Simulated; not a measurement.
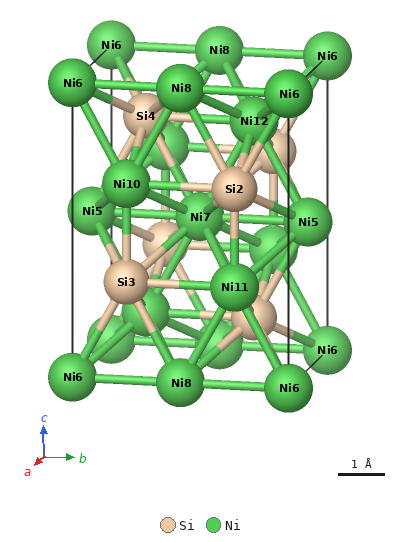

Figure 1. The starting structure (ball-and-stick view of the cell of the calculation, seen slightly off an axis; atoms are numbered from 1 in the order of the input). An atom can appear more than once, as a periodic image.

## Geometry relaxation, with input and output: Ni$_{2}$Si (part 1 of 2)

System: Ni$_{2}$Si (12 atoms in the cell).
Method: DFT PBEsol, scalar-relativistic, plane waves, PAW, spin-polarised.

The structure derives from an entry of the Crystallography Open Database. It belongs to a series of runs on one base structure; here: 0 of 8 Ni sites taken by Co, cell and atoms relaxed. Figures and captions count atoms from 1; the log counts them from 0 in places.

## The input
```yaml
crystal:
  lattice:
    - [-1.9342318124, 3.3501877727, 0.0]
    - [0.0, 0.0, 4.9169852794]
    - [5.8026954372, 3.3501877727, 0.0]
  atoms:
    - { symbol: Si, position: [0.5, 0.75, 0.1666666667] }
    - { symbol: Si, position: [1.0, 0.75, 0.6666666667] }
    - { symbol: Si, position: [0.0, 0.25, 0.3333333333] }
    - { symbol: Si, position: [0.5, 0.25, 0.8333333333] }
    - { symbol: Ni, position: [0.5, 0.0, 0.5], spin: 2.0 }
    - { symbol: Ni, position: [0.0, 0.0, 0.0], spin: 2.0 }
    - { symbol: Ni, position: [0.5, 0.5, 0.5], spin: 2.0 }
    - { symbol: Ni, position: [0.0, 0.5, 0.0], spin: 2.0 }
    - { symbol: Ni, position: [0.5, 0.25, 0.1666666667], spin: 2.0 }
    - { symbol: Ni, position: [1.0, 0.25, 0.6666666667], spin: 2.0 }
    - { symbol: Ni, position: [0.0, 0.75, 0.3333333333], spin: 2.0 }
    - { symbol: Ni, position: [0.5, 0.75, 0.8333333333], spin: 2.0 }
basis:
  ecutwfc: 420
kpoints:
  mp_grid: { grid: [10, 8, 6] }
hamiltonian:
  xc: pbesol
scf:
  occupations: { method: gaussian, width: 0.1 }
output:
  forces: true
  stress: true
  eigenvalues: true
  populations: true
magnetization:
  spin_polarized: true
relax:
  adjacent_minimum: "off"
  f_tol: 0.015
  max_steps: 60
  cell: { stress_tol: 0.15 }
```

Machine: 2 threads of Intel Xeon @ 2.50GHz (Skylake/Cascade Lake), 189 GiB of memory available, shared host.

Command:
```bash
dft run input.yaml --threads 2 --pin off --max-ram 5120MiB --backend cpu --events-out ev --progress --plain --runs-dir out
```

## Log
```
Engine: dft, x86_64-unknown-linux-gnu
Pseudopotentials: kind: paw
Pseudopotential: Si, paw, valence charge 4, recommended cutoff 420 eV (normal), Si.paw
Pseudopotential: Ni, paw, valence charge 18, recommended cutoff 420 eV (normal), Ni.paw
Functional definition: PBEsol
  exchange = pbesol_x
  correlation = pbesol_c
Crystal: 12 atoms, lattice volume = 127.449 Å³
Basis set: ecut = 420 eV, 2479 PW (Γ), exchange–correlation on 54×72×90 points (8 copies of the dense FFT grid, shifted against one another)
Bands: 106, of which v1, the nominal top of the filled ones, is band 80 counted from 1 (79 counted from 0)
Symmetry: 16 space group operations
Space group: P63/mmc (ITA 194), of the structure as read, at distance tolerance 5.0e-5 Å
Magnetic group: BNS 194.263 (UNI 1493), of the structure as read, at distance tolerance 5.0e-5 Å
k-points: 120 of 480
Non-local potential: Si, projectors of the file, l = 0: 2, l = 1: 2, l = 2: 2
Non-local potential: Ni, projectors of the file, l = 0: 3, l = 1: 2, l = 2: 3, l = 3: 1
PAW form: soft (Blöchl's): semilocal exchange-correlation on the pseudo side does not see the compensation charge
PAW frozen core: Si, regenerated for the run's functional, and the local potential with it (the file was generated under x = pbe(κ = 0.804, μ = 0.2195149727645171), c = pbe(β = 0.06672455060314922))
PAW frozen core: Ni, regenerated for the run's functional, and the local potential with it (the file was generated under x = pbe(κ = 0.804, μ = 0.2195149727645171), c = pbe(β = 0.06672455060314922))
PAW one-centre angular grid: Si, 110 points (default); XC on 64 Gauss nodes
PAW one-centre angular grid: Ni, 590 points (default); XC on 64 Gauss nodes
Initial density: superposition of atomic densities (chi_scale 0.1, normalization cell)
Starting moments: Σ|m| = 16 μB on 8 of 12 sites
Initial wavefunctions: pseudopotential atomic-orbital guess
Functional: x = pbesol(κ = 0.804, μ = 0.12345679012345678), c = pbesol(β = 0.046)
SCF iter   1: F=—  HF=-48914.378247 eV  |F-HF|=—  |Δ(HF+E_count)|=         —  Δρ=1.41e-1 (↑1.41e-1 ↓5.40e-2)  dr2=1.01e1  dr2_m=9.65e0  M=7.473 μB ∫|m|=9.639 μB  β_m=0.30  ethr=3.10e-3  ⟨swp⟩=5.3  Hψ=88930  notcnv=0  defer=558
Mixer restart at iter 1: flushing history
preconditioner: auto → Kerker (q_TF=auto, 2.834 Å⁻¹)  [metal: Δε(μ)=0.002 eV  Ē_g=9.353 eV  σ=0.100 eV  W_gap=0.01  n_scr=52 (ndim 8)  ℏωp=32.2 eV  f_vac=0.000  D(μ)=6.60/eV (n_scr^D=56)]
spin=Collinear: Kerker preconditioning applied to the charge; magnetization (m = ρ↑ − ρ↓) channel mixes plain (no charge-response kernel on spin).
SCF iter   2: F=—  HF=-48913.405127 eV  |F-HF|=—  |Δ(HF+E_count)|=   9.73e-1  Δρ=1.05e-1 (↑7.84e-2 ↓1.05e-1)  dr2=1.20e0  dr2_m=9.54e0  M=5.905 μB ∫|m|=7.899 μB  β_m=0.52  ethr=3.10e-3  ⟨swp⟩=2.2  Hψ=40970  notcnv=0  defer=3673
SCF iter   3: F=—  HF=-48923.657073 eV  |F-HF|=—  |Δ(HF+E_count)|=    1.03e1  Δρ=9.02e-2 (↑6.08e-2 ↓9.02e-2)  dr2=1.53e0  dr2_m=6.55e0  M=4.260 μB ∫|m|=5.981 μB  β_m=0.24  ethr=7.48e-4  ⟨swp⟩=2.9  Hψ=44701  notcnv=0  defer=3678
SCF iter   4: F=—  HF=-48929.142407 eV  |F-HF|=—  |Δ(HF+E_count)|=    5.49e0  Δρ=6.34e-2 (↑4.71e-2 ↓6.34e-2)  dr2=9.08e-1  dr2_m=3.45e0  M=3.163 μB ∫|m|=4.408 μB  β_m=0.44  ethr=7.48e-4  ⟨swp⟩=2.6  Hψ=38374  notcnv=0  defer=3730
SCF iter   5: F=—  HF=-48932.699271 eV  |F-HF|=—  |Δ(HF+E_count)|=    3.56e0  Δρ=2.69e-2 (↑2.69e-2 ↓2.61e-2)  dr2=1.21e0  dr2_m=3.85e-1  M=1.267 μB ∫|m|=1.651 μB  β_m=0.49  ethr=5.68e-4  ⟨swp⟩=3.0  Hψ=44998  notcnv=0  defer=3754
SCF iter   6: F=—  HF=-48932.234444 eV  |F-HF|=—  |Δ(HF+E_count)|=   4.65e-1  Δρ=1.68e-2 (↑1.68e-2 ↓1.21e-2)  dr2=4.27e-1  dr2_m=5.44e-2  M=0.104 μB ∫|m|=0.452 μB  β_m=0.74  ethr=5.68e-4  ⟨swp⟩=2.4  Hψ=38737  notcnv=0  defer=3777
SCF iter   7: F=—  HF=-48932.615258 eV  |F-HF|=—  |Δ(HF+E_count)|=         —  Δρ=2.18e-2 (↑7.24e-3 ↓2.18e-2)  dr2=5.57e-1  dr2_m=1.13e-1  M=-0.031 μB ∫|m|=0.082 μB  β_m=0.74  ethr=2.67e-4  ⟨swp⟩=2.0  Hψ=29343  notcnv=0  defer=3779
Mixer restart at iter 7: flushing history
SCF iter   8: F=—  HF=-48932.891263 eV  |F-HF|=—  |Δ(HF+E_count)|=   2.76e-1  Δρ=1.53e-2 (↑1.53e-2 ↓9.49e-3)  dr2=3.60e-1  dr2_m=1.28e-2  M=-0.007 μB ∫|m|=0.034 μB  β_m=0.62  ethr=2.67e-4  ⟨swp⟩=2.6  Hψ=47481  notcnv=0  defer=3779
SCF iter   9: F=—  HF=-48932.738025 eV  |F-HF|=—  |Δ(HF+E_count)|=   1.53e-1  Δρ=9.81e-3 (↑5.23e-3 ↓9.81e-3)  dr2=1.99e-1  dr2_m=7.77e-3  M=-0.008 μB ∫|m|=0.029 μB  β_m=0.58  ethr=2.25e-4  ⟨swp⟩=2.1  Hψ=49061  notcnv=0  defer=3774
SCF iter  10: F=—  HF=-48932.725474 eV  |F-HF|=—  |Δ(HF+E_count)|=   1.26e-2  Δρ=3.97e-3 (↑3.15e-3 ↓3.97e-3)  dr2=4.43e-2  dr2_m=1.28e-3  M=-0.003 μB ∫|m|=0.013 μB  β_m=0.45  ethr=1.24e-4  ⟨swp⟩=2.1  Hψ=31380  notcnv=0  defer=3774
SCF iter  11: F=—  HF=-48932.718050 eV  |F-HF|=—  |Δ(HF+E_count)|=   7.42e-3  Δρ=5.24e-4 (↑4.82e-4 ↓5.24e-4)  dr2=1.70e-3  dr2_m=3.01e-5  M=0.001 μB ∫|m|=0.005 μB  β_m=0.59  ethr=2.77e-5  ⟨swp⟩=2.0  Hψ=35112  notcnv=0  defer=3774
SCF iter  12: F=—  HF=-48932.718309 eV  |F-HF|=—  |Δ(HF+E_count)|=   2.59e-4  Δρ=5.34e-4 (↑5.34e-4 ↓4.06e-4)  dr2=5.18e-4  dr2_m=1.32e-5  M=0.000 μB ∫|m|=0.002 μB  β_m=0.80  ethr=1.07e-6  ⟨swp⟩=2.0  Hψ=36263  notcnv=0  defer=3774
SCF iter  13: F=—  HF=-48932.718282 eV  |F-HF|=—  |Δ(HF+E_count)|=   2.72e-5  Δρ=1.21e-4 (↑8.67e-5 ↓1.21e-4)  dr2=3.23e-5  dr2_m=2.32e-6  M=0.000 μB ∫|m|=0.001 μB  β_m=0.90  ethr=3.24e-7  ⟨swp⟩=2.1  Hψ=33180  notcnv=0  defer=3774
SCF iter  14: F=—  HF=-48932.718292 eV  |F-HF|=—  |Δ(HF+E_count)|=   9.73e-6  Δρ=5.92e-5 (↑4.81e-5 ↓5.92e-5)  dr2=9.10e-6  dr2_m=1.81e-7  M=0.000 μB ∫|m|=0.000 μB  β_m=0.81  ethr=2.02e-8  ⟨swp⟩=2.8  Hψ=37634  notcnv=0  defer=3774
SCF iter  15: F=—  HF=-48932.718291 eV  |F-HF|=—  |Δ(HF+E_count)|=   1.34e-6  Δρ=1.31e-5 (↑1.31e-5 ↓9.13e-6)  dr2=3.86e-7  dr2_m=5.17e-9  M=-0.000 μB ∫|m|=0.000 μB  β_m=0.90  ethr=5.69e-9  ⟨swp⟩=2.0  Hψ=32613  notcnv=0  defer=3774
SCF iter  16: F=—  HF=-48932.718291 eV  |F-HF|=—  |Δ(HF+E_count)|=   6.37e-8  Δρ=4.53e-6 (↑4.53e-6 ↓4.01e-6)  dr2=6.99e-8  dr2_m=1.61e-10  M=-0.000 μB ∫|m|=0.000 μB  β_m=0.94  ethr=2.41e-10  ⟨swp⟩=2.4  Hψ=41043  notcnv=0  defer=3774
SCF iter  17: F=—  HF=-48932.718291 eV  |F-HF|=—  |Δ(HF+E_count)|=   4.61e-9  Δρ=8.07e-7 (↑8.07e-7 ↓7.09e-7)  dr2=2.10e-9  dr2_m=3.48e-12  M=-0.000 μB ∫|m|=0.000 μB  β_m=0.97  ethr=4.37e-11  ⟨swp⟩=2.0  Hψ=30253  notcnv=0  defer=3774
SCF iter  18: F=-48932.718291 eV  HF=-48932.718291 eV  |F-HF|=1.31e-10  |Δ(HF+E_count)|=  2.47e-10  Δρ=1.91e-7 (↑1.91e-7 ↓1.88e-7)  dr2=1.49e-10  dr2_m=3.57e-14  M=-0.000 μB ∫|m|=0.000 μB  ethr=1.31e-12  ⟨swp⟩=7.9  Hψ=109857  notcnv=0
WARN: the starting moments were not kept: the SCF closed with an absolute magnetisation of 3.9e-7 μB, where they sum to 16 μB in size (8 sites). That is at most 0.1 of that sum. Measured as dr2_m measures the in/out step, that magnetisation stands 6.0e-14 eV from none, at or under the dr2_threshold of 1.0e-7 eV: it is no larger than a step whose dr2_m would equal this threshold. The system may hold no moment; this SCF shows only that its start led to no more than that. To try another start: raise the starting moments (crystal.atoms[].spin, magnetization.per_species, magnetization.initial_magnetization, or on a non-collinear deck that types none of these the spinor_matrix: blocks that start its atoms; where the total moment is fixed, keep their sum and leave initial_magnetization as it is; typed ones take the place of any that the run laid by itself, positive ones on a crystal's lanthanoids without a Hubbard term where scf.initial_density.shell_occupations: [] is typed) or, if the notice of its spin-set hold's release reads "site moments contracting" or "site moments show no strong build", lengthen the hold (scf.mixing.spin_hold: { on: { confirm: 4 } }). Each may lead to a state that holds a moment. A second SCF, from the converged charge density, with the starting moments and any scf.initial_density.shell_occupations laid on it anew, would have followed, and was not run: the deck does not ask for one (magnetization.retry_lost_moments is false, the default). To let it run, set magnetization.retry_lost_moments: true and run the deck again, where that key's refused combinations let it; where memory then withholds it, that run's warning says so.
SCF 1 converged in 18 iterations: F = -48932.718291 eV  dr2 = 1.49e-10
  greatest PAW one-centre occupation: 1.001 electrons in one spin orbital (limit 2), on the Ni atom at site 11 (counted from 0), in its partial waves of l = 1
relax step   1: F+E_penalty+E_count = -48932.71829059 eV  Δ(F+E_penalty+E_count) = +0.000e0 eV  max|allowed force component| = 8.680e-4 eV/Å  Δτ_max = 0.0000 Å  P = -0.025 GPa  Ω = 127.449 Å³  (18 SCF iters, dr2 threshold 1.00e-7 eV, accepted)
Initial density: handed on by an earlier stage of this run
Starting moments: Σ|m| = 16 μB on 8 of 12 sites; this step starts from the density that it was given
Initial wavefunctions: pseudopotential atomic-orbital guess (no wavefunctions were taken with the density)
iter 1 solved again at ethr=7.65e-8 eV; its pass at ethr=3.10e-3 eV (dr2=1.22e-4 eV) is discarded
SCF iter   1: F=—  HF=-48932.718324 eV  |F-HF|=—  |Δ(HF+E_count)|=         —  Δρ=1.71e-7 (↑1.71e-7 ↓1.59e-7)  dr2=8.96e-11  dr2_m=1.09e-13  M=-0.000 μB ∫|m|=0.000 μB  β_m=0.65  ethr=7.65e-8  ⟨swp⟩=3.1  Hψ=168796  notcnv=0
eigensolver tolerance schedule: the retry pair's looser diagonalisation over-reported the residual by 1366314.27 of it (diagonalisation noise at an unbounded share of the residual, at the tolerance the schedule requests for it); recorded, not acted on — ethr = c·dr2/N_el stays at c = 1.0e-1
preconditioner: auto → Kerker (q_TF=auto, 2.084 Å⁻¹)  [metal: Δε(μ)=0.002 eV  Ē_g=9.657 eV  σ=0.100 eV  W_gap=0.01  n_scr=20 (ndim 8)  ℏωp=32.2 eV  f_vac=0.000  D(μ)=6.36/eV (n_scr^D=52)]
spin=Collinear: Kerker preconditioning applied to the charge; magnetization (m = ρ↑ − ρ↓) channel mixes plain (no charge-response kernel on spin).
SCF iter   2: F=—  HF=-48932.718291 eV  |F-HF|=—  |Δ(HF+E_count)|=   3.34e-5  Δρ=3.13e-7 (↑3.07e-7 ↓3.13e-7)  dr2=2.75e-10  dr2_m=2.13e-14  M=-0.000 μB ∫|m|=0.000 μB  β_m=0.30  ethr=1.00e-12  ⟨swp⟩=3.4  Hψ=57252  notcnv=0
SCF iter   3: F=-48932.718291 eV  HF=-48932.718291 eV  |F-HF|=1.46e-10  |Δ(HF+E_count)|=  8.73e-11  Δρ=2.19e-7 (↑2.18e-7 ↓2.19e-7)  dr2=1.76e-10  dr2_m=1.37e-14  M=-0.000 μB ∫|m|=0.000 μB  ethr=1.00e-12  ⟨swp⟩=3.8  Hψ=82423  notcnv=0
the starting moments were not kept: the SCF closed with an absolute magnetisation of 2.6e-7 μB, where they sum to 16 μB in size (8 sites). That is at most 0.1 of that sum. Measured as dr2_m measures the in/out step, that magnetisation stands 2.4e-14 eV from none, at or under the dr2_threshold of 1.1e-9 eV: it is no larger than a step whose dr2_m would equal this threshold.
SCF 2 converged in 3 iterations: F = -48932.718291 eV  dr2 = 1.76e-10
relax step   2: F+E_penalty+E_count = -48932.71829059 eV  Δ(F+E_penalty+E_count) = +7.276e-12 eV  max|allowed force component| = 8.680e-4 eV/Å  Δτ_max = 0.0000 Å  P = -0.025 GPa  Ω = 127.449 Å³  stress off target by 4.84e-2 GPa  SCF on the basis re-selected at this cell (its energy is not comparable with the rows above)  (3 SCF iters)
```

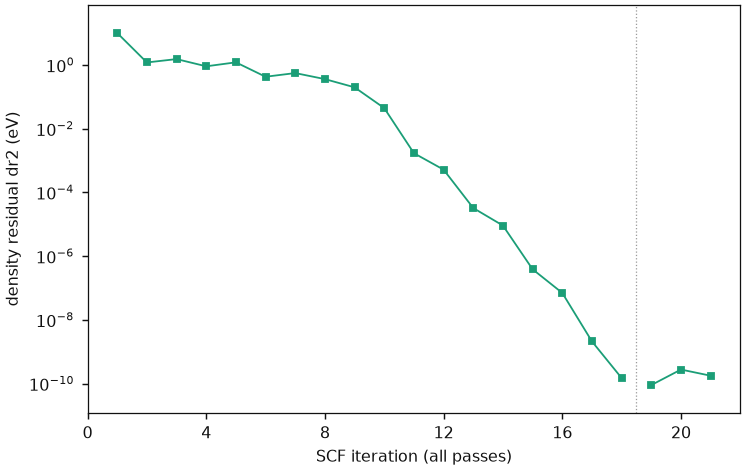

Figure 2. Convergence of the self-consistent field: density residual dr2 against the SCF iteration. The dotted lines part the SCF passes of the relaxation: geometry steps, rejected trials and re-solves on a re-selected basis. The passes take 18 and 3 iterations.

```
basis re-selected at this cell: Δ(F+E_penalty+E_count) = +7.276e-12 eV, ΔP = -0.000 GPa vs the last step (what re-selecting the basis moved, of the pressure what is left beyond the Pulay correction that the steps carried, after the strain that the cell walked since its last selection, with what the two solves' SCF thresholds leave and, on support functions, any second-order correction that the steps lacked; it is no measure of the basis error at this ecutwfc). This SCF's stress stands 4.84e-2 GPa from its target on what of the cell is left free (relax.cell.stress_tol is 1.50e-1 GPa) and its largest allowed force component is 8.68e-4 eV/Å (relax.f_tol is 1.50e-2 eV/Å): within both
SCF converged after 3 iterations
Magnetization: -0.0000 μB (80.0000 up, 80.0000 down)
Absolute magnetization: 0.0000 μB (∫|ρ↑−ρ↓|, with the PAW one-centre terms)
Spin contamination: 0.0000 ħ² per cell (⟨S²⟩ above its minimum at these occupations)
Per-site moments (μB) at R_I (Å): [(-6.393323847300062e-10, 0.9213016373996307), (-6.393322856415034e-10, 0.9213016373996304), (-6.393325130385787e-10, 0.9213016373996307), (-6.393323915789646e-10, 0.9213016373996304), (-3.965956158030973e-8, 1.01412821387625), (-3.965956148641285e-8, 1.01412821387625), (-3.965956183180301e-8, 1.01412821387625), (-3.96595617322185e-8, 1.01412821387625), (-1.3507144116402362e-8, 0.9213016373996307), (-1.3507143829758791e-8, 0.9213016373996304), (-1.3507143774359928e-8, 0.9213016373996307), (-1.350714403573659e-8, 0.9213016373996304)]
Free energy (F): -48932.718291 eV
Harris-Foulkes:  -48932.718291 eV  (|F-HF|=1.46e-10)
Internal energy: -48932.686508 eV  (E = F + TS)
E sigma→0 (E₀):  -48932.702399 eV
Entropy (-TS):   -0.031783 eV (-2.649 meV/atom)
Fermi energy:    17.650048 eV
--- Per-component energies (eV) ---
  E_band       = -2213.578204
  E_kinetic    = 2466.217184
  E_local      = -31553.675105  (includes V_loc(G=0)·N_el)
  E_nonlocal   = 5203.146831
  E_hartree    = 13490.064238
  E_xc         = -910.694252
  E_vxc        = -1083.493368  (∫ρ·V_xc dr)
  E_paw        = -14770.121264  (= ΣΔE_a)
  E_vpaw       = -4225.907626  (= ΣTr[D̂ρ^β])
  E_aug_tail   = 0.003863  (compensation charges beyond the density's cutoff)
  E_ewald      = -22859.332557
  E_core_change = 1.704553  (= ΣΔE_core)
  E_smearing   = -0.031783  (= −TS)
  E_closure    = -0.000000  (closes the sum)
  Σ components = -48932.718291   (vs F -48932.718291, Δ=0.00e0)
```

Run time: the PBEsol cell relaxation behind this (12 atoms in its input) took 11 min on 2 threads of Intel Xeon at 2.5 GHz (Skylake/Cascade Lake). The machine was shared, and the program was a development build.
